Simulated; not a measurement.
Single-point calculation, with input and output: C₃H₉Ga

C₃H₉Ga (GaH2(nPr)), multiplicity 9, computed with UKS revPBE0/def2-SVP.

Some settings of this run were made unusual or wrong on purpose. The geometry comes from this level: PBE0-D4/def2-SVP.

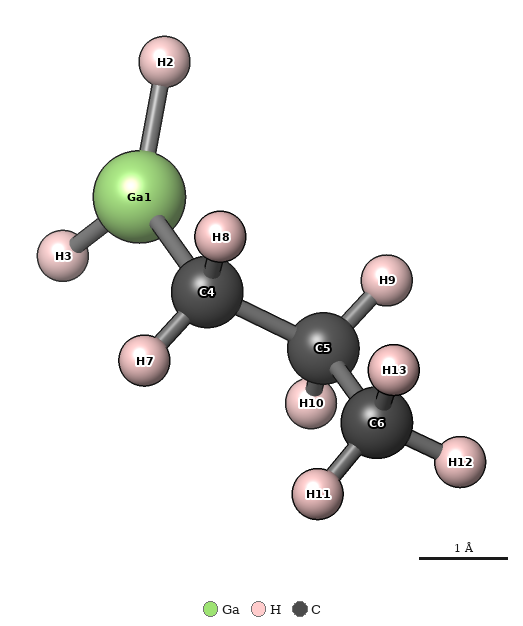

*The structure as given in the input (ball-and-stick view, seen at a tilt; atoms are numbered from 1 in the order of the input). Sticks mark near contacts.*

### Outcome

- outcome: converged
- total energy: −55591.4715 eV
- ⟨S²⟩: 20.007
- SCF solution under orbital rotations: stable
- hardware: 4 threads of Arm Neoverse V2, 23 GiB of memory available, shared host
- wall time: 28 s (CPU time 1.8 min)
- peak memory: 0.55 GiB

A setting was made wrong on purpose: spin. The run converged all the same; its numbers are those of the faulty input and shouldn't be used.

### Input
```yaml
crystal:
  periodic: [false, false, false]
  atoms:
    - {symbol: Ga, position_ang: [1.160980, 1.955786, 0.772476]}
    - {symbol: H, position_ang: [2.737575, 1.983468, 0.798502]}
    - {symbol: H, position_ang: [0.382601, 3.324985, 0.687766]}
    - {symbol: C, position_ang: [0.174403, 0.240821, 0.775875]}
    - {symbol: C, position_ang: [-0.162122, -0.241999, -0.640417]}
    - {symbol: C, position_ang: [-0.929428, -1.558062, -0.660992]}
    - {symbol: H, position_ang: [-0.758026, 0.363956, 1.354137]}
    - {symbol: H, position_ang: [0.774199, -0.525374, 1.296495]}
    - {symbol: H, position_ang: [0.765221, -0.360448, -1.229956]}
    - {symbol: H, position_ang: [-0.754261, 0.525878, -1.170593]}
    - {symbol: H, position_ang: [-1.884631, -1.466262, -0.119199]}
    - {symbol: H, position_ang: [-1.155939, -1.882720, -1.689031]}
    - {symbol: H, position_ang: [-0.350562, -2.360018, -0.175051]}
basis:
  gaussian: {orbitals: def2-SVP}
magnetization: {spin_polarized: true, initial_magnetization: 8}
hamiltonian: {xc: {name: revPBE0}}
scf: {lower_state_search: full}
```

Run as:
```bash
dft run in.yaml --threads 4 --pin off --events-out ev --progress --plain --max-ram 3916MiB
```

### Output
```
Functional definition: revPBE0
  name "revPBE0"
  cite "Zhang & Yang, Phys. Rev. Lett. 80, 890 (1998) doi:10.1103/PhysRevLett.80.890"
  cite "Adamo & Barone, J. Chem. Phys. 110, 6158 (1999) doi:10.1063/1.478522"
  cite "Perdew, Burke & Ernzerhof, Phys. Rev. Lett. 77, 3865 (1996) doi:10.1103/PhysRevLett.77.3865"
  parameter a = 0.25
  parameter kappa = 1.245
  parameter beta = 0.06672455060314922
  exchange = (1 - a)*pbe_x(kappa = kappa, mu = beta*pi^2/3) + a*exact_x
  correlation = pbe_c(beta = beta)
1232 factors; integrals over basis functions are off by at most 1.5e-3 eV
mean field evaluation 1: about -55584.7870 eV, gradient 2.9e1 eV
mean field evaluation 2: about -55585.0726 eV, gradient 2.9e1 eV
mean field evaluation 4: about -55589.3540 eV, gradient 1.1e1 eV
mean field evaluation 8: about -55590.6748 eV, gradient 1.9e0 eV
mean field evaluation 16: about -55591.2721 eV, gradient 1.2e0 eV
mean field evaluation 32: about -55591.4714 eV, gradient 2.7e-5 eV
mean field evaluation 64: about -55591.3669 eV, gradient 9.9e-1 eV
mean field evaluation 96: about -55590.6756 eV, gradient 1.2e0 eV
mean field evaluation 128: about -55475.0330 eV, gradient 1.3e2 eV
mean field evaluation 160: about -55484.6405 eV, gradient 1.3e2 eV
mean field evaluation 192: about -55591.4707 eV, gradient 2.7e-2 eV
mean field evaluation 224: about -55480.6052 eV, gradient 1.2e2 eV
mean field evaluation 256: about -55591.4714 eV, gradient 3.3e-3 eV
mean field evaluation 288: about -55591.4662 eV, gradient 1.7e-1 eV
mean field evaluation 320: about -55591.4714 eV, gradient 2.0e-4 eV
mean field evaluation 352: about -55591.4705 eV, gradient 3.2e-2 eV
mean field evaluation 384: about -55591.4714 eV, gradient 7.3e-6 eV
mean field -55591.47140730 eV, -2042.9488929654 hartree, gradient 9.0e-6 eV, S^2 20.006595; 13 other end points of the search recorded, 0 dependent functions left out
reference -55591.47145628 eV, -2042.9488947656 hartree; 33, 25 occupied and 86, 94 virtual orbitals, 1232 factors
Total energy: -55591.47145628 eV, -2042.9488947656 hartree
```
